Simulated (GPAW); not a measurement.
**A GW run on GeSe (Pnma) in GPAW, with inputs changed**

What do changed inputs do to GW on GeSe (Pnma)?

Method: PBE and many-body steps on it, plane waves, in GPAW 26.7.0.

The database entry behind the starting cell differs from later determinations by our own check (about 0.3 % short), so it need not match the best structure at ambient conditions.

## (1) Starting point

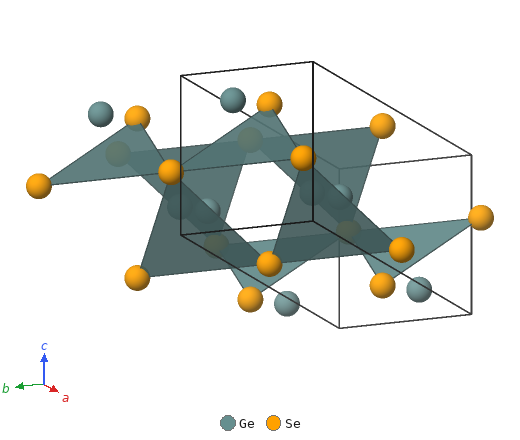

The cell as given, from a free direction (germanium teal, selenium orange). 1×2×1 cells are drawn. Some periodic images of atoms are drawn too.

Structure file:

```cif
data_structure
_symmetry_space_group_name_H-M 'Pnma'
_symmetry_Int_Tables_number 62
_cell_length_a 10.7900
_cell_length_b 3.8200
_cell_length_c 4.3800
_cell_angle_alpha 90.000
_cell_angle_beta 90.000
_cell_angle_gamma 90.000
_cell_volume 180.53
loop_
_atom_site_label
_atom_site_type_symbol
_atom_site_symmetry_multiplicity
_atom_site_Wyckoff_symbol
_atom_site_fract_x
_atom_site_fract_y
_atom_site_fract_z
_atom_site_occupancy
Ge1 Ge 4 c 0.12100 0.75000 0.89400 1
Se1 Se 4 c 0.85200 0.75000 0.49700 1
```

The cell and positions come from the Crystallography Open Database and are kept as given unless a step says otherwise.

## (2) Base

This step: GPAW 26.7.0; G0W0 on PBE, plane waves, PAW.

Now the one-shot GW correction: screening in the RPA, then the self-energy of the levels asked for.

The input, run.py:

```python
import json
import numpy as np
from gpaw.mpi import world
from gpaw.response.g0w0 import G0W0

gw = G0W0('full.gpw',
    filename='gw',
    kpts=[0],
    bands=(18, 22),
    ecut=30,
    nbands=67,
    integrate_gamma='WS',
    ppa=True)
gw.calculate()
res = {mode: {k: v for k, v in r.items() if k != 'sigma_eskwn'}
       for mode, r in gw.all_results.items()}

if world.rank == 0:
    with open('result.json', 'w') as f:
        json.dump(res, f, default=lambda x: x.tolist())
```

Run with:

```bash
$ mpirun -n 8 gpaw python run.py
```

Numbers of over 12 decimals in the logs are rounded to 6 here.

What it wrote:

```text
Using integrator: PointIntegrator
FrequencyGridDescriptor(from 0.000+0.000j to 0.000+27.211j eV, 2 points)
Nonperiodic BCs:  [False False False]
Using integrator: PointIntegrator
FrequencyGridDescriptor(from 0.000+0.000j to 0.000+27.211j eV, 2 points)
Nonperiodic BCs:  [False False False]
  ___  _ _ _
 |   || | | |
 | | || | | |
 |__ ||_____|
 |___|

BZ k-points: Symmetries present (total): 2

  [... matrices ...]
32 k-points: 2 x 4 x 4 Monkhorst-Pack grid + [1/4,1/8,1/8]
20 k-points in the irreducible part of the Brillouin zone
       k-points in crystal coordinates                weights
   0:     0.00000000    0.00000000    0.00000000          1/32
   1:     0.00000000    0.00000000    0.25000000          2/32
   2:     0.00000000    0.00000000    0.50000000          1/32
   3:     0.00000000    0.25000000   -0.25000000          2/32
   4:     0.00000000    0.25000000    0.00000000          2/32
   5:     0.00000000    0.25000000    0.25000000          2/32
   6:     0.00000000    0.25000000    0.50000000          2/32
   7:     0.00000000    0.50000000    0.00000000          1/32
   8:     0.00000000    0.50000000    0.25000000          2/32
   9:     0.00000000    0.50000000    0.50000000          1/32
          ...
  19:     0.50000000    0.50000000    0.50000000          1/32

Distributing spins, k-points and bands (1 x 1 x 4) over 8 processes
Number of blocks: 1

Quasi particle states:
k-points (IBZ indices): [0]
Band range: (18, 22)
  [... matrices ...]
Computational parameters:
Plane wave cut-off: 30 eV
Number of bands: 67
Coulomb cutoff: None
Broadening: 0.1 eV

fxc modes: GW
Kernel: RPA
Using Godby-Needs plasmon-pole approximation:
  Fitting energy: i*E0, E0 = 1.000 Hartree
Summing all q:

Calculating screened Coulomb potential
No Coulomb truncation
FrequencyGridDescriptor(from 0.000+0.000j to 0.000+27.211j eV, 2 points)
Removing empty qpoint cache files...

Calculating chi0 body with:
    Ground state adapter containing:
    Number of spins: 1
    Number of kpoints: 32
    Number of irreducible kpoints: 20
    Number of completely occupied states: 20
    Number of partially occupied states: 20
    Occupied states memory: 7.91015625 M / cpu

    Linear response parametrization:
    q_c: [0.0, 0.0, 0.0]
    Number of frequency points: 2
    Planewave cutoff: 30.0
    Number of bands: 67
    Number of planewaves: 69
    Broadening (eta): 1e-06
    comm.size: 8
    kncomm.size: 8
    blockcomm.size: 1

    Memory estimate of potentially large arrays:
        chi0_wGG: 0.145294 M / cpu
Integrating chi0 body.

Symmetries of q_c:
    Direct symmetries (Uq -> q): 2
    Indirect symmetries (TUq -> q): 0
In total 2 allowed symmetries.

  [... matrices ...]
20 groups of equivalent kpoints. 37.5% reduction.

Integral kind: response function
Integrating chi0 head and wings.

Symmetries of q_c:
    Direct symmetries (Uq -> q): 2
    Indirect symmetries (TUq -> q): 0
In total 2 allowed symmetries.

  [... matrices ...]
20 groups of equivalent kpoints. 37.5% reduction.

Integral kind: response function wings

Calculating chi0 body with:
    Ground state adapter containing:
    Number of spins: 1
    Number of kpoints: 32
    Number of irreducible kpoints: 20
    Number of completely occupied states: 20
    Number of partially occupied states: 20
    Occupied states memory: 7.91015625 M / cpu

    Linear response parametrization:
[... the further q-points ...]

Results:
f:      Occupation numbers
eps:     KS-eigenvalues [eV]
vxc:     KS vxc [eV]
exx:     Exact exchange [eV]
sigma:   Self-energies [eV]
dsigma:  Self-energy derivatives
Z:       Renormalization factors
qp:      QP-energies [eV]

k-point 0 (0): (0.000, 0.000, 0.000)                GW
band       f     eps     vxc     exx   sigma  dsigma       Z      qp
                                                                   GW
  18   1.000   5.306 -14.302 -16.187   2.397  -0.272   0.786   5.709
  19   1.000   6.042 -15.063 -16.396   2.063  -0.262   0.792   6.620
  20   0.000   6.763 -12.058  -8.660  -2.438  -0.247   0.802   7.532
  21   0.000   8.770 -11.814  -7.857  -2.948  -0.248   0.802   9.579
```

Run time: 46 s. Hardware: 8 MPI ranks of Intel Xeon Platinum 8259CL at 2.50GHz (Skylake/Cascade Lake), shared host; peak memory 2.7 GiB.

Numbers from this step:

* G0W0 gap on the points computed: 0.9117 eV
* least direct G0W0 gap on the computed points: 0.9117 eV
* Z at the valence top: 0.7923
* Z at the conduction bottom: 0.8016
* starting gap on the mesh: 0.7203 eV
* k of the valence top: 0, 0, 0
* k of the conduction bottom: 0, 0, 0

The gap on the mesh goes from 0.72 eV to 0.91 eV, a correction of +0.19 eV.

## (3) Treatment of q = 0

run.py, as its differences from that of step 2:

```diff
@@ -9,5 +9,5 @@
     bands=(18, 22),
-    ecut=30,
-    nbands=67,
-    integrate_gamma='WS',
+    ecut=40,
+    nbands=103,
+    integrate_gamma='sphere',
     ppa=True)
```

Run with:

```bash
$ mpirun -n 8 gpaw python run.py
```

What it wrote:

```text
Using integrator: PointIntegrator
FrequencyGridDescriptor(from 0.000+0.000j to 0.000+27.211j eV, 2 points)
Nonperiodic BCs:  [False False False]
Using integrator: PointIntegrator
FrequencyGridDescriptor(from 0.000+0.000j to 0.000+27.211j eV, 2 points)
Nonperiodic BCs:  [False False False]
  ___  _ _ _
 |   || | | |
 | | || | | |
 |__ ||_____|
 |___|

BZ k-points: Symmetries present (total): 2

  [... matrices ...]
32 k-points: 2 x 4 x 4 Monkhorst-Pack grid + [1/4,1/8,1/8]
20 k-points in the irreducible part of the Brillouin zone
       k-points in crystal coordinates                weights
   0:     0.00000000    0.00000000    0.00000000          1/32
   1:     0.00000000    0.00000000    0.25000000          2/32
   2:     0.00000000    0.00000000    0.50000000          1/32
[...]
9:     0.00000000    0.50000000    0.50000000          1/32
          ...
  19:     0.50000000    0.50000000    0.50000000          1/32

Distributing spins, k-points and bands (1 x 1 x 4) over 8 processes
Number of blocks: 1

Quasi particle states:
k-points (IBZ indices): [0]
Band range: (18, 22)
  [... matrices ...]
Computational parameters:
Plane wave cut-off: 40 eV
Number of bands: 103
Coulomb cutoff: None
Broadening: 0.1 eV

fxc modes: GW
Kernel: RPA
Using Godby-Needs plasmon-pole approximation:
  Fitting energy: i*E0, E0 = 1.000 Hartree
Summing all q:

Calculating screened Coulomb potential
No Coulomb truncation
FrequencyGridDescriptor(from 0.000+0.000j to 0.000+27.211j eV, 2 points)
Removing empty qpoint cache files...

Calculating chi0 body with:
    Ground state adapter containing:
    Number of spins: 1
    Number of kpoints: 32
    Number of irreducible kpoints: 20
    Number of completely occupied states: 20
    Number of partially occupied states: 20
    Occupied states memory: 7.91015625 M / cpu

    Linear response parametrization:
    q_c: [0.0, 0.0, 0.0]
    Number of frequency points: 2
    Planewave cutoff: 40.0
    Number of bands: 103
    Number of planewaves: 93
    Broadening (eta): 1e-06
    comm.size: 8
    kncomm.size: 8
    blockcomm.size: 1

    Memory estimate of potentially large arrays:
        chi0_wGG: 0.263947 M / cpu
Integrating chi0 body.

Symmetries of q_c:
    Direct symmetries (Uq -> q): 2
    Indirect symmetries (TUq -> q): 0
In total 2 allowed symmetries.

  [... matrices ...]
20 groups of equivalent kpoints. 37.5% reduction.

Integral kind: response function
Integrating chi0 head and wings.

Symmetries of q_c:
    Direct symmetries (Uq -> q): 2
    Indirect symmetries (TUq -> q): 0
In total 2 allowed symmetries.

  [... matrices ...]
20 groups of equivalent kpoints. 37.5% reduction.

Integral kind: response function wings

Calculating chi0 body with:
    Ground state adapter containing:
    Number of spins: 1
    Number of kpoints: 32
    Number of irreducible kpoints: 20
    Number of completely occupied states: 20
    Number of partially occupied states: 20
    Occupied states memory: 7.91015625 M / cpu

    Linear response parametrization:
[... the further q-points ...]

Results:
f:      Occupation numbers
eps:     KS-eigenvalues [eV]
vxc:     KS vxc [eV]
exx:     Exact exchange [eV]
sigma:   Self-energies [eV]
dsigma:  Self-energy derivatives
Z:       Renormalization factors
qp:      QP-energies [eV]

k-point 0 (0): (0.000, 0.000, 0.000)                GW
band       f     eps     vxc     exx   sigma  dsigma       Z      qp
                                                                   GW
  18   1.000   5.306 -14.302 -16.187   2.060  -0.274   0.785   5.444
  19   1.000   6.042 -15.063 -16.396   1.718  -0.266   0.790   6.346
  20   0.000   6.763 -12.058  -8.660  -2.680  -0.250   0.800   7.337
  21   0.000   8.770 -11.814  -7.857  -3.261  -0.253   0.798   9.325
```

The job ended after 73 s (8 MPI ranks; peak memory 3.1 GiB; 9.7 min of CPU time).

This step gave:

- G0W0 gap on the points computed: 0.9908 eV
- least direct G0W0 gap on the computed points: 0.9908 eV
- Z at the valence top: 0.7897
- Z at the conduction bottom: 0.7999
- starting gap on the mesh: 0.7203 eV
- k of the valence top: 0, 0, 0
- k of the conduction bottom: 0, 0, 0

Against G0W0 in GPAW (2×4×4 mesh, 67 bands, screening to 30 eV, Godby-Needs plasmon pole), the gap moves by +0.079 eV.

## (4) More bands than the file holds

run.py, as its differences from that of step 3:

```diff
@@ -10,4 +10,4 @@
     ecut=40,
-    nbands=103,
-    integrate_gamma='sphere',
+    nbands=1257,
+    integrate_gamma='WS',
     ppa=True)
```

Run with:

```bash
$ mpirun -n 8 gpaw python run.py
```

What it wrote:

```text
Using integrator: PointIntegrator
FrequencyGridDescriptor(from 0.000+0.000j to 0.000+27.211j eV, 2 points)
Nonperiodic BCs:  [False False False]
Using integrator: PointIntegrator
FrequencyGridDescriptor(from 0.000+0.000j to 0.000+27.211j eV, 2 points)
Nonperiodic BCs:  [False False False]
  ___  _ _ _
 |   || | | |
 | | || | | |
 |__ ||_____|
 |___|

BZ k-points: Symmetries present (total): 2

  [... matrices ...]
32 k-points: 2 x 4 x 4 Monkhorst-Pack grid + [1/4,1/8,1/8]
20 k-points in the irreducible part of the Brillouin zone
       k-points in crystal coordinates                weights
   0:     0.00000000    0.00000000    0.00000000          1/32
   1:     0.00000000    0.00000000    0.25000000          2/32
   2:     0.00000000    0.00000000    0.50000000          1/32
[...]
9:     0.00000000    0.50000000    0.50000000          1/32
          ...
  19:     0.50000000    0.50000000    0.50000000          1/32

Distributing spins, k-points and bands (1 x 1 x 4) over 8 processes
Number of blocks: 1

Quasi particle states:
k-points (IBZ indices): [0]
Band range: (18, 22)
  [... matrices ...]
Computational parameters:
Plane wave cut-off: 40 eV
Number of bands: 1257
Coulomb cutoff: None
Broadening: 0.1 eV

fxc modes: GW
Kernel: RPA
Using Godby-Needs plasmon-pole approximation:
  Fitting energy: i*E0, E0 = 1.000 Hartree
Summing all q:

Calculating screened Coulomb potential
No Coulomb truncation
FrequencyGridDescriptor(from 0.000+0.000j to 0.000+27.211j eV, 2 points)
Removing empty qpoint cache files...

Calculating chi0 body with:
    Ground state adapter containing:
    Number of spins: 1
    Number of kpoints: 32
    Number of irreducible kpoints: 20
    Number of completely occupied states: 20
    Number of partially occupied states: 20
    Occupied states memory: 7.91015625 M / cpu

    Linear response parametrization:
    q_c: [0.0, 0.0, 0.0]
    Number of frequency points: 2
    Planewave cutoff: 40.0
    Number of bands: 1257
    Number of planewaves: 93
    Broadening (eta): 1e-06
    comm.size: 8
    kncomm.size: 8
    blockcomm.size: 1

    Memory estimate of potentially large arrays:
        chi0_wGG: 0.263947 M / cpu
Integrating chi0 body.

Symmetries of q_c:
    Direct symmetries (Uq -> q): 2
    Indirect symmetries (TUq -> q): 0
In total 2 allowed symmetries.

  [... matrices ...]
20 groups of equivalent kpoints. 37.5% reduction.

Integral kind: response function

--- the script ended with ---
AssertionError: Increase GS-nbands or decrease chi0-nbands!
```

Elapsed: 15 s, on 8 MPI ranks; peak memory 2.2 GiB.

The run stopped with an error after 15 s.

The program's words: AssertionError: Increase GS-nbands or decrease chi0-nbands!

The fault put into this input: more bands than the file holds.

## (5) The runs together

Times are wall times on 8 MPI ranks of Intel Xeon Platinum 8259CL at 2.50GHz (Skylake/Cascade Lake), shared host, good to a factor of about two.

```csv
run,mesh,bands,screening cutoff (eV),DFT gap (eV),gap on the mesh (eV),direct (eV),time
base,2×4×4,67,30,0.720,0.912,0.912,46 s
treatment of q = 0,2×4×4,103,40,0.720,0.991,0.991,73 s
```

## (6) Results

| Quantity | Value |
| --- | --- |
| base | 0.912 eV |
| treatment of q = 0 | 0.991 eV |
| known limits | not at the basis limit; no spin-orbit coupling; coarse k mesh |

What this shows: Treatment of q = 0: +0.079 eV against base (keys changed: ecut_chi, nbands and integrate_gamma; the shift is their joint effect). Bands and cutoff are finite, so the gap is not at the basis limit. The miss can reach some tenths of an eV and take either sign; the mesh is an error of its own. These stock PAW sets were not made for GW; the filled d or f shell of Ge and Se lies in the frozen core, which bears on start and correction. In the G0W0 runs levels were corrected at 1 k point alone, so a gap called «on the mesh» is the least over those, and an edge elsewhere would be missed. A denser mesh or path gives a starting gap of 0.63 eV: the GW mesh misses a band edge, so its gaps are not the fundamental one. The 2×4×4 mesh is coarse for this cell, which bears on the long-range parts of exchange and screening. The many-body steps are scalar-relativistic: spin-orbit coupling is not in them.

[Paths, hosts, dates, memory and timing lines, banners, echoed tables and standing remarks are left out of the program output.]

[Logs are printed without paths, hosts, clocks, repeated set-up lines and the standing remarks that a program may print on its own settings, such as how far it seeks lower states.]

[Runs of the session that timed out or met a known fault of the program may be left out.]

[Hosts, paths, dates, database ids (printed as entryN), source tags and the programs' standing remarks are cut or masked in the printed files.]
